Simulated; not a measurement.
# BGeH₅Si: one molecule under many settings

Aim: run BGeH₅Si under a spread of inputs, and see what each costs and gives.

The runs use an electronic-structure code, Gaussian basis; the settings change from run to run.

## Step 1: The relaxed structure

The structure was relaxed beforehand with PBE0-D4 in a triple-zeta def2 set.

SMILES `[BH]1[SiH2][GeH2]1`, 8 atoms, charge 0, spin multiplicity 1.

Atoms are counted from 1 here; the program's logs count them from 0.

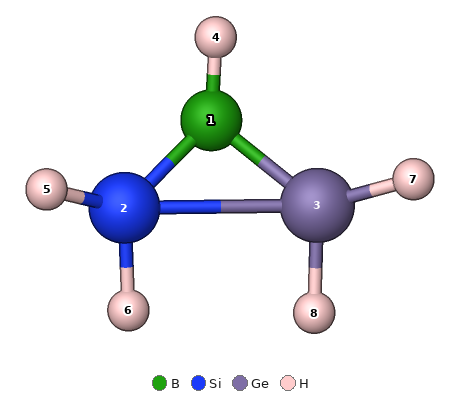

The geometry (boron green, silicon blue, germanium purple, hydrogen pink); atoms are numbered from 1 in the order of the file.

## Step 2: B3LYP5/aug-pcseg-2

Set apart from the defaults: coordinates scaled by 1.25.

The input, in.yaml:

```yaml
crystal:
  periodic: [false, false, false]
  atoms:
    - {symbol: B, position_ang: [-1.030263, -0.171718, -1.037580]}
    - {symbol: Si, position_ang: [-0.228377, 1.712988, 0.093459]}
    - {symbol: Ge, position_ang: [0.300879, -1.690102, 0.294943]}
    - {symbol: H, position_ang: [-1.277041, -0.355048, -2.490915]}
    - {symbol: H, position_ang: [0.329384, 3.324644, -0.650565]}
    - {symbol: H, position_ang: [0.021162, 1.747404, 1.930489]}
    - {symbol: H, position_ang: [1.368168, -3.141374, -0.384996]}
    - {symbol: H, position_ang: [0.631341, -1.498293, 2.175540]}
basis:
  gaussian: {orbitals: aug-pcseg-2}
hamiltonian: {xc: {name: B3LYP5}}
output: {forces: true}
```

Started as:

```console
$ dft run in.yaml --threads 2 --pin off --events-out ev --progress --plain --max-ram 4352MiB
```

The log of the run:

```text
Functional definition: B3LYP5
  name "B3LYP5"
  cite "Stephens, Devlin, Chabalowski & Frisch, J. Phys. Chem. 98, 11623 (1994) doi:10.1021/j100096a001"
  cite "Becke, Phys. Rev. A 38, 3098 (1988) doi:10.1103/PhysRevA.38.3098"
  cite "Lee, Yang & Parr, Phys. Rev. B 37, 785 (1988) doi:10.1103/PhysRevB.37.785"
  cite "Vosko, Wilk & Nusair, Can. J. Phys. 58, 1200 (1980) doi:10.1139/p80-159"
  parameter a0 = 0.2
  parameter ax = 0.72
  parameter ac = 0.81
  exchange = (1 - a0 - ax)*slater_x + ax*b88_x + a0*exact_x
  correlation = (1 - ac)*vwn5_c + ac*lyp_c
1310 factors; their error is unknown
mean field evaluation 1: about -65139.7595 eV, gradient 3.3e1 eV
mean field evaluation 2: about -65128.6077 eV, gradient 5.3e1 eV
mean field evaluation 4: about -65143.0887 eV, gradient 9.1e0 eV
mean field evaluation 8: about -65143.5437 eV, gradient 1.8e-1 eV
mean field evaluation 16: about -65143.7655 eV, gradient 1.2e-2 eV
mean field -65143.76545076 eV, -2393.9892242854 hartree, gradient 2.8e-5 eV, S^2 0.000000; 0 other end points of the search recorded, 0 dependent functions left out
the calculation of the forces begins
reference -65143.76580593 eV, -2393.9892373375 hartree; 28, 28 occupied and 242, 242 virtual orbitals, 1310 factors
Total energy: -65143.76580593 eV, -2393.9892373375 hartree
Atom 0 at    -1.030263    -0.171718    -1.037580 Å, force     1.751410     0.548395    -0.329743 eV/Å
Atom 1 at    -0.228377     1.712988     0.093459 Å, force     0.521711    -0.584513     0.178192 eV/Å
Atom 2 at     0.300879    -1.690102     0.294943 Å, force     0.443266     0.549774     0.055396 eV/Å
Atom 3 at    -1.277041    -0.355048    -2.490915 Å, force     0.737141     0.434979     3.553982 eV/Å
Atom 4 at     0.329384     3.324644    -0.650565 Å, force    -1.011172    -2.497072     1.187504 eV/Å
Atom 5 at     0.021162     1.747404     1.930489 Å, force    -0.481944    -0.026464    -2.995172 eV/Å
Atom 6 at     1.368168    -3.141374    -0.384996 Å, force    -1.482622     1.902456     0.979672 eV/Å
Atom 7 at     0.631341    -1.498293     2.175540 Å, force    -0.477790    -0.327554    -2.629832 eV/Å
Dipole moment:     0.007196     0.020196     0.039984 e Å
```

It took 11 s on 2 threads of Arm Neoverse V1, shared host; peak memory 0.79 GiB.

Largest force 3.656 eV/Å, dipole 0.22 D.

## Step 3: PBEsol/ANO-RCC-VTZP

Options: D3(BJ) with three-body dispersion, the search for lower states set to off.

The input, in.yaml:

```yaml
crystal:
  periodic: [false, false, false]
  atoms:
    - {symbol: B, position_ang: [-0.824211, -0.137374, -0.830064]}
    - {symbol: Si, position_ang: [-0.182702, 1.370390, 0.074767]}
    - {symbol: Ge, position_ang: [0.240703, -1.352081, 0.235955]}
    - {symbol: H, position_ang: [-1.021633, -0.284039, -1.992732]}
    - {symbol: H, position_ang: [0.263507, 2.659715, -0.520452]}
    - {symbol: H, position_ang: [0.016930, 1.397923, 1.544392]}
    - {symbol: H, position_ang: [1.094534, -2.513100, -0.307997]}
    - {symbol: H, position_ang: [0.505072, -1.198634, 1.740432]}
basis:
  gaussian: {orbitals: ANO-RCC-VTZP}
hamiltonian: {xc: {name: PBEsol}, dispersion: d3bjatm}
scf: {lower_state_search: off}
output: {forces: true}
```

Launched as before.

The log of the run:

```text
Functional definition: PBEsol
  name "PBEsol"
  cite "Perdew et al., Phys. Rev. Lett. 100, 136406 (2008) doi:10.1103/PhysRevLett.100.136406"
  cite "Perdew, Burke & Ernzerhof, Phys. Rev. Lett. 77, 3865 (1996) doi:10.1103/PhysRevLett.77.3865"
  parent pbesol
  exchange = pbesol_x
  correlation = pbesol_c
these checks for a lower state are left out or cut short: stability, starts, cluster_reference, orbital_swaps, neighbouring_geometries, increment
1351 factors; their error is unknown
mean field evaluation 1: about -65680.5109 eV, gradient 5.2e1 eV
mean field evaluation 2: about -65659.8457 eV, gradient 9.0e1 eV
mean field evaluation 4: about -65687.5592 eV, gradient 1.0e1 eV
mean field evaluation 8: about -65688.0500 eV, gradient 2.6e-1 eV
mean field evaluation 16: about -65688.0180 eV, gradient 5.0e-5 eV
mean field -65688.01796533 eV, -2413.9901352881 hartree, gradient 4.9e-6 eV, S^2 0.000000; 0 other end points of the search recorded, 0 dependent functions left out
the calculation of the forces begins
reference -65688.01802817 eV, -2413.9901375975 hartree; 28, 28 occupied and 149, 149 virtual orbitals, 1351 factors
Total energy: -65688.08934753 eV, -2413.9927585357 hartree
Relativity: scalar
Atom 0 at    -0.824211    -0.137374    -0.830064 Å, force     0.099442    -0.149705     0.171163 eV/Å
Atom 1 at    -0.182702     1.370390     0.074767 Å, force    -0.085667    -0.089909    -0.022001 eV/Å
Atom 2 at     0.240703    -1.352081     0.235955 Å, force    -0.151256     0.078107    -0.063903 eV/Å
Atom 3 at    -1.021633    -0.284039    -1.992732 Å, force    -0.044474    -0.054497    -0.209827 eV/Å
Atom 4 at     0.263507     2.659715    -0.520452 Å, force     0.079469     0.194528    -0.093055 eV/Å
Atom 5 at     0.016930     1.397923     1.544392 Å, force     0.056120    -0.012398     0.225253 eV/Å
Atom 6 at     1.094534    -2.513100    -0.307997 Å, force     0.026968     0.004117    -0.004437 eV/Å
Atom 7 at     0.505072    -1.198634     1.740432 Å, force     0.019398     0.029757    -0.003194 eV/Å
Dipole moment:     0.111946     0.005178     0.140997 e Å
Checks for a lower state left out: stability, starts, cluster_reference, orbital_swaps, neighbouring_geometries, increment
```

It took 5.5 s on 2 threads of Arm Neoverse V1, shared host; peak memory 0.3 GiB.

Largest force 0.248 eV/Å, dipole 0.87 D.

## Step 4: PBE0/cc-pVTZ

Options: density fitting with def2-universal-jkfit, a point charge of 1.00 e beside it, D4 dispersion.

in.yaml, as its differences from that of step 3:

```diff
@@ -12,5 +12,4 @@
 basis:
-  gaussian: {orbitals: ANO-RCC-VTZP}
-hamiltonian: {xc: {name: PBEsol}, dispersion: d3bjatm}
-scf: {lower_state_search: off}
+  gaussian: {orbitals: cc-pVTZ, fitting: {mean_field: def2-universal-jkfit}, point_charges: [{charge: 1.00, position_ang: [5.513, -0.660, 0.251]}]}
+hamiltonian: {xc: {name: PBE0}, dispersion: d4}
 output: {forces: true}
```

Launched as before.

The log of the run:

```text
Functional definition: PBE0
  name "PBE0"
  cite "Adamo & Barone, J. Chem. Phys. 110, 6158 (1999) doi:10.1063/1.478522"
  cite "Perdew, Burke & Ernzerhof, Phys. Rev. Lett. 77, 3865 (1996) doi:10.1103/PhysRevLett.77.3865"
  parent pbe
  parameter a = 0.25
  parameter kappa = 0.804
  parameter beta = 0.06672455060314922
  exchange = (1 - a)*pbe_x(kappa = kappa, mu = beta*pi^2/3) + a*exact_x
  correlation = pbe_c(beta = beta)
559 factors; integrals over basis functions are off by at most 1.1e0 eV
mean field evaluation 1: about -65137.6048 eV, gradient 3.7e1 eV
mean field evaluation 2: about -65133.4109 eV, gradient 4.6e1 eV
mean field evaluation 4: about -65141.5675 eV, gradient 2.2e0 eV
mean field evaluation 8: about -65141.5891 eV, gradient 4.5e-2 eV
mean field -65141.58913533 eV, -2393.9092461685 hartree, gradient 3.3e-5 eV, S^2 0.000000; 0 other end points of the search recorded, 0 dependent functions left out
the calculation of the forces begins
reference -65141.58916723 eV, -2393.9092473406 hartree; 28, 28 occupied and 149, 149 virtual orbitals, 559 factors
Total energy: -65141.72816709 eV, -2393.9143554913 hartree
Atom 0 at    -0.824211    -0.137374    -0.830064 Å, force     0.002599    -0.127526    -0.168268 eV/Å
Atom 1 at    -0.182702     1.370390     0.074767 Å, force    -0.005702     0.149300     0.078364 eV/Å
Atom 2 at     0.240703    -1.352081     0.235955 Å, force    -0.068892     0.023258     0.035220 eV/Å
Atom 3 at    -1.021633    -0.284039    -1.992732 Å, force    -0.012309    -0.000993     0.060800 eV/Å
Atom 4 at     0.263507     2.659715    -0.520452 Å, force     0.036865     0.008010    -0.028107 eV/Å
Atom 5 at     0.016930     1.397923     1.544392 Å, force     0.003714    -0.009224     0.044824 eV/Å
Atom 6 at     1.094534    -2.513100    -0.307997 Å, force     0.060348    -0.022751    -0.004566 eV/Å
Atom 7 at     0.505072    -1.198634     1.740432 Å, force     0.026009    -0.017209    -0.009951 eV/Å
Dipole moment:    -0.174888     0.105895     0.105531 e Å
```

It took 2.8 s on 2 threads of Arm Neoverse V1, shared host.

Largest force 0.211 eV/Å, dipole 1.11 D.

## Step 5: wB97X-V/6-31G

Set apart from the defaults: multiplicity 3, high accuracy.

in.yaml, as its differences from that of step 4:

```diff
@@ -12,4 +12,6 @@
 basis:
-  gaussian: {orbitals: cc-pVTZ, fitting: {mean_field: def2-universal-jkfit}, point_charges: [{charge: 1.00, position_ang: [5.513, -0.660, 0.251]}]}
-hamiltonian: {xc: {name: PBE0}, dispersion: d4}
+  gaussian: {orbitals: 6-31G}
+magnetization: {spin_polarized: true, initial_magnetization: 2}
+hamiltonian: {xc: {name: wB97X-V}}
+accuracy: high
 output: {forces: true}
```

The command is unchanged.

The log of the run:

```text
Functional definition: wB97X-V
  name "wB97X-V"
  cite "Mardirossian & Head-Gordon, Phys. Chem. Chem. Phys. 16, 9904 (2014) doi:10.1039/C3CP54374A"
  cite "Becke, J. Chem. Phys. 107, 8554 (1997) doi:10.1063/1.475007"
  cite "Vydrov & Van Voorhis, J. Chem. Phys. 133, 244103 (2010) doi:10.1063/1.3521275"
  parameter omega = 0.3/bohr
  parameter cx = 0.167
  parameter cx1 = 0.603
  parameter cx2 = 1.194
  parameter css0 = 0.556
  parameter css1 = -0.257
  parameter cos0 = 1.219
  parameter cos1 = -1.850
  parameter b = 6.0
  parameter c = 0.01
  exchange = spin_sum(e_x_unif_sr(omega)*poly(b97_u_x, 1 - cx, cx1, cx2)) + cx*exact_x_sr(omega) + exact_x_lr(omega)
  correlation = spin_sum(e_c_pw_same_spin*poly(b97_u_same, css0, css1))
      + integral(e_c_pw_opposite_spin*poly(b97_u_opposite, cos0, cos1)) + vv10(b, c)
1339 factors; integrals over basis functions are off by at most 4.4e-9 eV
339 factors; integrals over basis functions are off by at most 1.9e-9 eV
mean field evaluation 1: about -65130.4146 eV, gradient 8.5e0 eV
mean field evaluation 2: about -65130.8550 eV, gradient 5.3e0 eV
mean field evaluation 4: about -65130.9493 eV, gradient 3.6e-1 eV
mean field evaluation 8: about -65131.0352 eV, gradient 2.5e-2 eV
mean field evaluation 16: about -65131.0353 eV, gradient 9.3e-4 eV
mean field evaluation 32: about -65131.0353 eV, gradient 2.2e-7 eV
mean field -65131.03528586 eV, -2393.5213993539 hartree, gradient 8.7e-8 eV, S^2 2.005118; 2 other end points of the search recorded, 0 dependent functions left out
the calculation of the forces begins
reference -65131.03528590 eV, -2393.5213993554 hartree; 29, 27 occupied and 32, 34 virtual orbitals, 1339 factors
Total energy: -65131.03528590 eV, -2393.5213993554 hartree
Atom 0 at    -0.824211    -0.137374    -0.830064 Å, force     0.755260    -0.417758    -1.097730 eV/Å
Atom 1 at    -0.182702     1.370390     0.074767 Å, force    -0.481410     3.829092     0.337374 eV/Å
Atom 2 at     0.240703    -1.352081     0.235955 Å, force     0.648974    -3.624253     0.680157 eV/Å
Atom 3 at    -1.021633    -0.284039    -1.992732 Å, force    -0.465551    -0.009938     0.154905 eV/Å
Atom 4 at     0.263507     2.659715    -0.520452 Å, force    -0.229664     0.275588    -0.107737 eV/Å
Atom 5 at     0.016930     1.397923     1.544392 Å, force     0.109503    -0.138671     0.173123 eV/Å
Atom 6 at     1.094534    -2.513100    -0.307997 Å, force    -0.317064    -0.070955     0.028805 eV/Å
Atom 7 at     0.505072    -1.198634     1.740432 Å, force    -0.020048     0.156896    -0.168897 eV/Å
Dipole moment:    -0.004321     0.057188    -0.024134 e Å
```

Wall time 57 s (2 threads of Arm Neoverse V1, shared host); peak memory 0.62 GiB.

Largest force 3.874 eV/Å, dipole 0.30 D, ⟨S²⟩ 2.005.

## Step 6: wB97/def2-mTZVP

Options: finite nuclei, the search for lower states set to off.

in.yaml, as its differences from that of step 5:

```diff
@@ -12,6 +12,4 @@
 basis:
-  gaussian: {orbitals: 6-31G}
-magnetization: {spin_polarized: true, initial_magnetization: 2}
-hamiltonian: {xc: {name: wB97X-V}}
-accuracy: high
-output: {forces: true}
+  gaussian: {orbitals: def2-mTZVP, nuclear_model: gaussian}
+hamiltonian: {xc: {name: wB97}}
+scf: {lower_state_search: off}
```

The command is unchanged.

The log of the run:

```text
Functional definition: wB97
  name "wB97"
  cite "Chai & Head-Gordon, J. Chem. Phys. 128, 084106 (2008) doi:10.1063/1.2834918"
  cite "Becke, J. Chem. Phys. 107, 8554 (1997) doi:10.1063/1.475007"
  parameter omega = 0.4/bohr
  parameter cx1 = 1.13116
  parameter cx2 = -2.74915
  parameter cx3 = 12.0900
  parameter cx4 = -5.71642
  parameter css1 = -2.55352
  parameter css2 = 11.8926
  parameter css3 = -26.9452
  parameter css4 = 17.0927
  parameter cos1 = 3.99051
  parameter cos2 = -17.0066
  parameter cos3 = 1.07292
  parameter cos4 = 8.88211
  # The coefficients of nought are those of the uniform gas.
  exchange = spin_sum(e_x_unif_sr(omega)*poly(b97_u_x, 1, cx1, cx2, cx3, cx4)) + exact_x_lr(omega)
  correlation = spin_sum(e_c_pw_same_spin*poly(b97_u_same, 1, css1, css2, css3, css4))
      + integral(e_c_pw_opposite_spin*poly(b97_u_opposite, 1, cos1, cos2, cos3, cos4))
these checks for a lower state are left out or cut short: stability, starts, cluster_reference, orbital_swaps, neighbouring_geometries, increment
951 factors; their error is unknown
363 factors; integrals over basis functions are off by at most 6.6e-6 eV
mean field evaluation 1: about -65152.9682 eV, gradient 2.7e1 eV
mean field evaluation 2: about -65153.7916 eV, gradient 2.4e1 eV
mean field evaluation 4: about -65154.6644 eV, gradient 1.5e0 eV
mean field evaluation 8: about -65154.6734 eV, gradient 9.0e-2 eV
mean field evaluation 16: about -65154.6494 eV, gradient 9.0e-5 eV
mean field -65154.64939261 eV, -2394.3892017709 hartree, gradient 7.9e-6 eV, S^2 0.000000; 0 other end points of the search recorded, 0 dependent functions left out
reference -65154.64938112 eV, -2394.3892013486 hartree; 28, 28 occupied and 64, 64 virtual orbitals, 951 factors
Total energy: -65154.64938112 eV, -2394.3892013486 hartree
Checks for a lower state left out: stability, starts, cluster_reference, orbital_swaps, neighbouring_geometries, increment
```

It took 2.1 s on 2 threads of Arm Neoverse V1, shared host.

(Part 1 of 2 ends here.)
